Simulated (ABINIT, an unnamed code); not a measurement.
## How the form of the self-energy moves the gap of ZrSe2 (P-3m1)

Wanted: the gap of ZrSe2 (P-3m1) under several approximations, with cost.

Program: ABINIT 10.8.3. Level of theory: PBE and many-body steps on it, plane waves. Results are calculated unless marked as measured.

**Experimental background.**

- Gap 1.2 eV: fundamental indirect gap, quoted from earlier experiment; bulk crystal (quoted in “Stress-Tuned Optical Transitions in Layered 1T-MX2 (M= Hf, Zr, Sn; X= S, Se) Crystals”, 2022, arxiv:2210.12074).

### Step 1. The starting structure

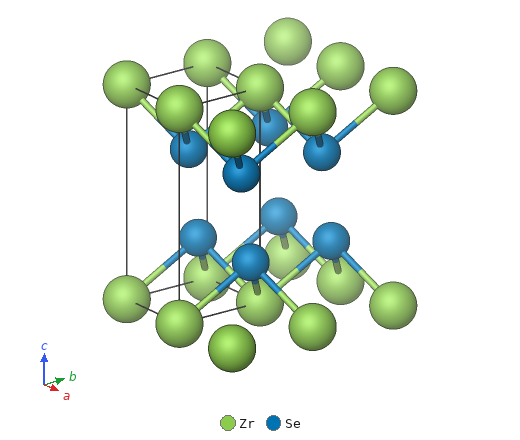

The starting structure, seen slightly off an axis (zirconium green, selenium blue). 2×2×1 cells are drawn. Bonds to atoms that aren't drawn are left out. Some periodic images of atoms are drawn too.

As a file:

```cif
data_structure
_symmetry_space_group_name_H-M 'P-3m1'
_symmetry_Int_Tables_number 164
_cell_length_a 3.7660
_cell_length_b 3.7660
_cell_length_c 6.1500
_cell_angle_alpha 90.000
_cell_angle_beta 90.000
_cell_angle_gamma 120.000
_cell_volume 75.54
loop_
_atom_site_label
_atom_site_type_symbol
_atom_site_symmetry_multiplicity
_atom_site_Wyckoff_symbol
_atom_site_fract_x
_atom_site_fract_y
_atom_site_fract_z
_atom_site_occupancy
Zr1 Zr 1 a 0.00000 0.00000 0.00000 1
Se1 Se 2 d 0.66667 0.33333 0.74195 1
```

 The runs that relaxed it are not among those shown.

### Step 2. Empty states on the mesh, 3×3×2 mesh, 565 bands

This step: ABINIT 10.8.3; DFT, PBE, plane waves, norm-conserving pseudopotentials.

The sums over transitions need many empty states on a uniform mesh; this step solves for them.

The input, run.abi:

```
acell 3*1.0 Angstrom
rprim 
  3.765999999623 0.000000000087 0.000000000000
  -1.882999999887 3.261451670282 0.000000000000
  0.000000000000 0.000000000000 6.150000000000
ntypat 2
znucl 40 34
natom 3
typat 1 2 2
xred 
  -0.000000000000 -0.000000000000 0.000000000000
  0.666666666667 0.333333333333 0.741954167904
  0.333333333333 0.666666666667 0.258045832096
pp_dirpath "pseudos"
pseudos "Zr.upf, Se.upf"
ecut 48
ngkpt 3 3 2
nshiftk 1
shiftk 0 0 0
kptopt 1
chksymbreak 0
iscf -2
irdden 1
istwfk *1
nband 565
nbdbuf 50
tolwfr 1e-09
nstep 60
prtvol 0
indata_prefix "in"
outdata_prefix "out"
tmpdata_prefix "tmp"
```

Command:

```
$ OMP_NUM_THREADS=1 mpirun -n 8 abinit run.abi > log
```

Numbers of over 12 decimals in the logs are rounded to 6 here.

What it wrote:

```text
.Version 10.8.3 of ABINIT. v10.8.2 released Aug 2026.

 Symmetries : space group P-3 m 1 (#164); Bravais hP (primitive hexag.)
[... echo of the input left out ...]
== DATASET  1 ==================================================================
-   mpi_nproc: 8, omp_nthreads: 1 (-1 if OMP is not activated)
-    --> not optimal distribution: autoparal keyword recommended in input file <--

--- !DatasetInfo
iteration_state: {dtset: 1, }
dimensions: {natom: 3, nkpt: 6, mband: 565, nsppol: 1, nspinor: 1, nspden: 1, mpw: 8104, }
cutoff_energies: {ecut:  48.0, pawecutdg:  -1.0, }
[...]
7.38575    7.39253    7.39253    7.39898    7.39898    7.40326    7.40326    7.40848
   7.40858    7.41793    7.41793    7.44854    7.46588    7.47097    7.47118    7.47290
   7.48603    7.48636    7.53331    7.54034    7.54852
 prteigrs : prtvol=0 or 1, do not print more k-points.

== END DATASET(S) ==============================================================
================================================================================

 -outvars: echo values of variables after computation  --------
            nband         565
             nkpt           6
          spgroup         164
 [... the other variables as echoed above ...]

 Calculation completed.
```

It took 20 min on 8 MPI ranks of Arm Neoverse N1, shared host; peak memory 1.2 GiB.

This step gave:

```
gap                                                           : 0.4748 eV
k of the valence top                                          : 0, 0, 0
k of the conduction bottom                                    : 0.3333, 0, 0.5
least direct gap                                              : 1.023 eV
k points computed                                             : 6
lowest point of the top converged band, above the valence top : 186.9281 eV
```

On this mesh the gap is 0.475 eV.

The density comes from a self-consistent run that is not shown.

### Step 3. Screening, 3×3×2 mesh, 227 bands, screening to 176.9 eV

The RPA dielectric matrix is built and inverted for each q.

This step: RPA screening on PBE, plane waves, norm-conserving pseudopotentials.

run.abi, as its differences from that of step 2:

```diff
@@ -21,10 +21,11 @@
 chksymbreak 0
-iscf -2
-irdden 1
 istwfk *1
-nband 565
-nbdbuf 50
-tolwfr 1e-09
-nstep 60
-prtvol 0
+occopt 1
+irdwfk 1
+optdriver 3
+nband 227
+ecuteps 6.5
+inclvkb 2
+awtr 1
+symchi 1
 indata_prefix "in"
```

What it wrote:

```text
.Version 10.8.3 of ABINIT. v10.8.2 released Aug 2026.

 Symmetries : space group P-3 m 1 (#164); Bravais hP (primitive hexag.)
[... echo of the input left out ...]
== DATASET  1 ==================================================================
-   mpi_nproc: 8, omp_nthreads: 1 (-1 if OMP is not activated)

--- !DatasetInfo
iteration_state: {dtset: 1, }
dimensions: {natom: 3, nkpt: 6, mband: 227, nsppol: 1, nspinor: 1, nspden: 1, mpw: 8104, }
cutoff_energies: {ecut:  48.0, pawecutdg:  -1.0, }
electrons: {nelect:   6.00000000E+01, charge:   0.00000000E+00, occopt:   1.00000000E+00, tsmear:   1.00000000E-02, }

 SCREENING: Calculation of the susceptibility and dielectric matrices

 Based on a program developped by R.W. Godby, V. Olevano, G. Onida, and L. Reining.
 Incorporated in ABINIT by V. Olevano, G.-M. Rignanese, and M. Torrent.
.Using double precision arithmetic ; gwpc =  8

[... cell and pseudopotentials left out ...]
--------------------------------------------------------------------------------

 ==== K-mesh for the wavefunctions ====
 Number of points in the irreducible wedge :     6
[... list of points left out ...]
 Together with 12 symmetry operations and time-reversal symmetry
 yields    18 points in the full Brillouin Zone.

 ==== Q-mesh for the screening function ====
 Number of points in the irreducible wedge :     6
[... list of points left out ...]
 Together with 12 symmetry operations and time-reversal symmetry
 yields    18 points in the full Brillouin Zone.

 setmesh: FFT mesh size selected  =    27x   27x   50
          total number of points  =        36450

 vcoul_init : cutoff-mode = AUXILIARY_FUNCTION
 q-points for optical limit:   1
     1)      0.000010    0.000020    0.000030

- screening: taking advantage of time-reversal symmetry
- Maximum band index for partially occupied states nbvw = 30
- Remaining bands to be divided among processors   nbcw = 197
- Number of bands treated by each node ~24

 Number of electrons calculated from density =   60.0000; Expected =   60.0000
 average of density, n =  0.117703
 r_s =    1.2658
 omega_plasma =   33.0940 [eV]

 calculating chi0 at frequencies [eV] :
  1    0.000000E+00    0.000000E+00
  2    0.000000E+00    3.309404E+01

--------------------------------------------------------------------------------
  q-point number  1        q = ( 0.000000, 0.000000, 0.000000) [r.l.u.]
--------------------------------------------------------------------------------
[... chi0 elements left out ...]
 For q-point:  0.000010 0.000020 0.000030
  dielectric constant =  33.2266
  dielectric constant without local fields =  38.3943

  Average fulfillment of the sum rule on Im[epsilon] for q-point    1 :     50.90  [%]
[... wings left out ...]
  q-point number  2        q = ( 0.333333, 0.000000, 0.000000) [r.l.u.]
--------------------------------------------------------------------------------
[... chi0 elements left out ...]
  Average fulfillment of the sum rule on Im[epsilon] for q-point    2 :     52.92  [%]

 [... 4 further q-points ...]
```

Wall time 3 min (8 MPI ranks); peak memory 2.6 GiB; 23 min of CPU time.

This step gave:

```yaml
eps_infinity_with_local_fields_on_this_mesh_along_the_program_s_q_direction: 33.23
the_same_without_local_fields: 38.39
plasma_frequency: 33.09 eV
plane_waves_in_the_screening_matrix: 391
```

Local fields lower ε∞ by 13 %. On a Γ-centred mesh this coarse the value itself is usually too large, while a short band sum pulls it down.

### Step 4. G0W0, Godby-Needs plasmon pole

The self-energy is evaluated for the states that the input lists, and the levels follow from it, in one-shot runs by the linearised quasiparticle equation.

This step: G0W0 on PBE, plane waves, norm-conserving pseudopotentials.

run.abi, as its differences from that of step 3:

```diff
@@ -24,8 +24,17 @@
 irdwfk 1
-optdriver 3
+optdriver 4
 nband 227
+gwcalctyp 0
+ecutsigx 48
+symsigma 1
+nkptgw 2
+kptgw 
+  0.0000000000 0.0000000000 0.0000000000
+  0.3333333333 0.0000000000 0.5000000000
+bdgw 
+  28 32
+  29 32
 ecuteps 6.5
-inclvkb 2
-awtr 1
-symchi 1
+irdscr 1
+ppmodel 1
 indata_prefix "in"
```

What it wrote:

```text
.Version 10.8.3 of ABINIT. v10.8.2 released Aug 2026.

 Symmetries : space group P-3 m 1 (#164); Bravais hP (primitive hexag.)
[... echo of the input left out ...]
== DATASET  1 ==================================================================
-   mpi_nproc: 8, omp_nthreads: 1 (-1 if OMP is not activated)

--- !DatasetInfo
iteration_state: {dtset: 1, }
dimensions: {natom: 3, nkpt: 6, mband: 227, nsppol: 1, nspinor: 1, nspden: 1, mpw: 8104, }
cutoff_energies: {ecut:  48.0, pawecutdg:  -1.0, }
electrons: {nelect:   6.00000000E+01, charge:   0.00000000E+00, occopt:   1.00000000E+00, tsmear:   1.00000000E-02, }

 SIGMA: Calculation of the GW corrections

 Based on a program developped by R.W. Godby, V. Olevano, G. Onida, and L. Reining.
 Incorporated in ABINIT by V. Olevano, G.-M. Rignanese, and M. Torrent.
.Using double precision arithmetic ; gwpc =  8

[... cell and pseudopotentials left out ...]
--------------------------------------------------------------------------------

 ==== K-mesh for the wavefunctions ====
 Number of points in the irreducible wedge :     6
[... list of points left out ...]
 Together with 12 symmetry operations and time-reversal symmetry
 yields    18 points in the full Brillouin Zone.

 ==== Q-mesh for screening function ====
 Number of points in the irreducible wedge :     6
[... list of points left out ...]
 Together with 12 symmetry operations and time-reversal symmetry
 yields    18 points in the full Brillouin Zone.

 vcoul_init : cutoff-mode = AUXILIARY_FUNCTION
 q-points for optical limit:   1
     1)      0.000010    0.000020    0.000030
 setmesh: FFT mesh size selected  =    40x   40x   75
          total number of points  =       120000

 Number of electrons calculated from density =   60.0000; Expected =   60.0000
 average of density, n =  0.117703
 r_s =    1.2658
 omega_plasma =   33.0940 [eV]

 === KS Band Gaps ===
  >>>> For spin  1
   Minimum direct gap =   1.0233 [eV], located at k-point      :   0.0000  0.0000  0.0000
   Fundamental gap    =   0.4749 [eV], Top of valence bands at :   0.0000  0.0000  0.0000
                                       Bottom of conduction at :   0.3333  0.0000  0.5000
 SIGMA fundamental parameters:
 PLASMON POLE MODEL  1
 number of plane-waves for SigmaX                 8101
 number of plane-waves for SigmaC and W            391
 number of plane-waves for wavefunctions          8101
 number of bands                                   227
 number of independent spin polarizations            1
 number of spinorial components                      1
 number of k-points in IBZ                           6
 number of q-points in IBZ                           6
 number of symmetry operations                      12
 number of k-points in BZ                           18
 number of q-points in BZ                           18
 number of frequencies for dSigma/dE                 9
 frequency step for dSigma/dE [eV]                0.25
 number of omega for Sigma on real axis              0
 max omega for Sigma on real axis  [eV]           0.00
 zcut for avoiding poles [eV]                     0.10

 EPSILON^-1 parameters (SCR file):
 dimension of the eps^-1 matrix on file            391
 dimension of the eps^-1 matrix used               391
 number of plane-waves for wavefunctions          8101
 number of bands                                   227
 number of q-points in IBZ                           6
 number of frequencies                               2
 number of real frequencies                          1
 number of imag frequencies                          1

 matrix elements of self-energy operator (all in [eV])

 Perturbative Calculation

--- !SelfEnergy_ee
iteration_state: {dtset: 1, }
kpoint     : [   0.000,    0.000,    0.000, ]
spin       : 1
KS_gap     :    1.023
QP_gap     :    1.752
Delta_QP_KS:    0.729
data: !SigmaeeData |
     Band     E0 <VxcDFT>   SigX SigC(E0)      Z dSigC/dE  Sig(E)    E-E0       E
       28   6.240 -14.863 -16.832   1.573   0.791  -0.264 -15.177  -0.314   5.926
       29   6.240 -14.863 -16.832   1.573   0.791  -0.264 -15.177  -0.314   5.926
       30   6.273 -14.739 -16.460   1.390   0.792  -0.263 -15.001  -0.262   6.011
       31   7.296 -13.994  -8.255  -5.144   0.785  -0.274 -13.527   0.467   7.763
       32   7.296 -13.994  -8.255  -5.144   0.785  -0.274 -13.527   0.467   7.763

--- !SelfEnergy_ee
iteration_state: {dtset: 1, }
kpoint     : [   0.333,    0.000,    0.500, ]
spin       : 1
KS_gap     :    1.573
QP_gap     :    2.256
Delta_QP_KS:    0.683
data: !SigmaeeData |
     Band     E0 <VxcDFT>   SigX SigC(E0)      Z dSigC/dE  Sig(E)    E-E0       E
       29   5.056 -13.810 -15.995   1.713   0.789  -0.268 -14.182  -0.373   4.684
       30   5.174 -14.126 -16.237   1.636   0.789  -0.268 -14.500  -0.375   4.800
       31   6.748 -13.119  -8.209  -4.519   0.791  -0.264 -12.810   0.309   7.056
       32   8.670 -14.961  -8.756  -5.530   0.777  -0.287 -14.436   0.525   9.194

== END DATASET(S) ==============================================================
================================================================================

 -outvars: echo values of variables after computation  --------
           etotal      0.0000000000E+00
            nband         227
             nkpt           6
          spgroup         164
 [... the other variables as echoed above ...]

 Calculation completed.
```

Wall time 40 s (8 MPI ranks); peak memory 2.1 GiB; 5 min of CPU time.

Numbers from this step:

| Quantity | Value |
| --- | --- |
| G0W0 gap on the points computed | 1.045 eV |
| starting gap on the mesh | 0.4748 eV |
| k of the valence top | 0, 0, 0 |
| k of the conduction bottom | 0.3333, 0, 0.5 |
| Z at the valence top | 0.792 |
| Z at the conduction bottom | 0.791 |
| least direct G0W0 gap on the computed points | 1.752 eV |

The gap on the mesh goes from 0.47 eV to 1.04 eV, a correction of +0.57 eV.

### Step 5. G0W0, von der Linden-Horsch plasmon pole

run.abi, as its differences from that of step 4:

```diff
@@ -38,3 +38,3 @@
 irdscr 1
-ppmodel 1
+ppmodel 3
 indata_prefix "in"
```

What it wrote:

```text
.Version 10.8.3 of ABINIT. v10.8.2 released Aug 2026.

 Symmetries : space group P-3 m 1 (#164); Bravais hP (primitive hexag.)
[... echo of the input left out ...]
== DATASET  1 ==================================================================
-   mpi_nproc: 8, omp_nthreads: 1 (-1 if OMP is not activated)

--- !DatasetInfo
iteration_state: {dtset: 1, }
dimensions: {natom: 3, nkpt: 6, mband: 227, nsppol: 1, nspinor: 1, nspden: 1, mpw: 8104, }
cutoff_energies: {ecut:  48.0, pawecutdg:  -1.0, }
electrons: {nelect:   6.00000000E+01, charge:   0.00000000E+00, occopt:   1.00000000E+00, tsmear:   1.00000000E-02, }

 SIGMA: Calculation of the GW corrections

 Based on a program developped by R.W. Godby, V. Olevano, G. Onida, and L. Reining.
 Incorporated in ABINIT by V. Olevano, G.-M. Rignanese, and M. Torrent.
.Using double precision arithmetic ; gwpc =  8

[... cell and pseudopotentials left out ...]
--------------------------------------------------------------------------------

 ==== K-mesh for the wavefunctions ====
 Number of points in the irreducible wedge :     6
[... list of points left out ...]
 Together with 12 symmetry operations and time-reversal symmetry
 yields    18 points in the full Brillouin Zone.

 ==== Q-mesh for screening function ====
 Number of points in the irreducible wedge :     6
[... list of points left out ...]
 Together with 12 symmetry operations and time-reversal symmetry
 yields    18 points in the full Brillouin Zone.

 vcoul_init : cutoff-mode = AUXILIARY_FUNCTION
 q-points for optical limit:   1
     1)      0.000010    0.000020    0.000030
 setmesh: FFT mesh size selected  =    40x   40x   75
          total number of points  =       120000

 Number of electrons calculated from density =   60.0000; Expected =   60.0000
[...]
number of omega for Sigma on real axis              0
 max omega for Sigma on real axis  [eV]           0.00
 zcut for avoiding poles [eV]                     0.10

 EPSILON^-1 parameters (SCR file):
 dimension of the eps^-1 matrix on file            391
 dimension of the eps^-1 matrix used               391
 number of plane-waves for wavefunctions          8101
 number of bands                                   227
 number of q-points in IBZ                           6
 number of frequencies                               2
 number of real frequencies                          1
 number of imag frequencies                          1

 matrix elements of self-energy operator (all in [eV])

 Perturbative Calculation

--- !SelfEnergy_ee
iteration_state: {dtset: 1, }
kpoint     : [   0.000,    0.000,    0.000, ]
spin       : 1
KS_gap     :    1.023
QP_gap     :    1.918
Delta_QP_KS:    0.895
data: !SigmaeeData |
     Band     E0 <VxcDFT>   SigX SigC(E0)      Z dSigC/dE  Sig(E)    E-E0       E
       28   6.240 -14.863 -16.832   0.901   0.865  -0.156 -15.788  -0.924   5.315
       29   6.240 -14.863 -16.832   0.901   0.865  -0.156 -15.788  -0.924   5.315
       30   6.273 -14.739 -16.460   0.723   0.864  -0.157 -15.601  -0.862   5.411
[...]
--- !SelfEnergy_ee
iteration_state: {dtset: 1, }
kpoint     : [   0.333,    0.000,    0.500, ]
spin       : 1
KS_gap     :    1.573
QP_gap     :    2.401
Delta_QP_KS:    0.828
data: !SigmaeeData |
     Band     E0 <VxcDFT>   SigX SigC(E0)      Z dSigC/dE  Sig(E)    E-E0       E
[...]
31   6.748 -13.119  -8.209  -5.126   0.865  -0.157 -13.306  -0.188   6.560
       32   8.670 -14.961  -8.756  -6.008   0.855  -0.169 -14.792   0.169   8.838

== END DATASET(S) ==============================================================
================================================================================

 -outvars: echo values of variables after computation  --------
           etotal      0.0000000000E+00
            nband         227
             nkpt           6
          spgroup         164
 [... the other variables as echoed above ...]

 Calculation completed.
```

The job ended after 19 s (8 MPI ranks; peak memory 1.9 GiB; 2.6 min of CPU time).

Numbers from this step:

```
G0W0 gap on the points computed              : 1.149 eV
starting gap on the mesh                     : 0.4748 eV
k of the valence top                         : 0, 0, 0
k of the conduction bottom                   : 0.3333, 0, 0.5
Z at the valence top                         : 0.864
Z at the conduction bottom                   : 0.865
least direct G0W0 gap on the computed points : 1.918 eV
```

Against G0W0 in ABINIT (3×3×2 mesh, 227 bands, screening to 176.9 eV, Godby-Needs plasmon pole), the gap moves by +0.104 eV.

[end of part 1 of 2]

[Paths, hosts, dates, memory and timing lines, banners, echoed tables and standing remarks are left out of the program output.]

[Logs are printed without paths, hosts, clocks, repeated set-up lines and the standing remarks that a program may print on its own settings, such as how far it seeks lower states.]

[Runs of the session that timed out or met a known fault of the program may be left out.]

[Hosts, paths, dates, database ids (printed as entryN), source tags and the programs' standing remarks are cut or masked in the printed files.]

[G0W0 gaps are taken among the corrected bands and points alone; a level outside them can change the order at an edge.]

[Where the unnamed code stands beside ABINIT at settings called matched, ABINIT's density can come from a denser mesh and the files from another edition; pairs whose starting gaps differed by over 0.03 eV were left out, so agreement reads better than it is.]
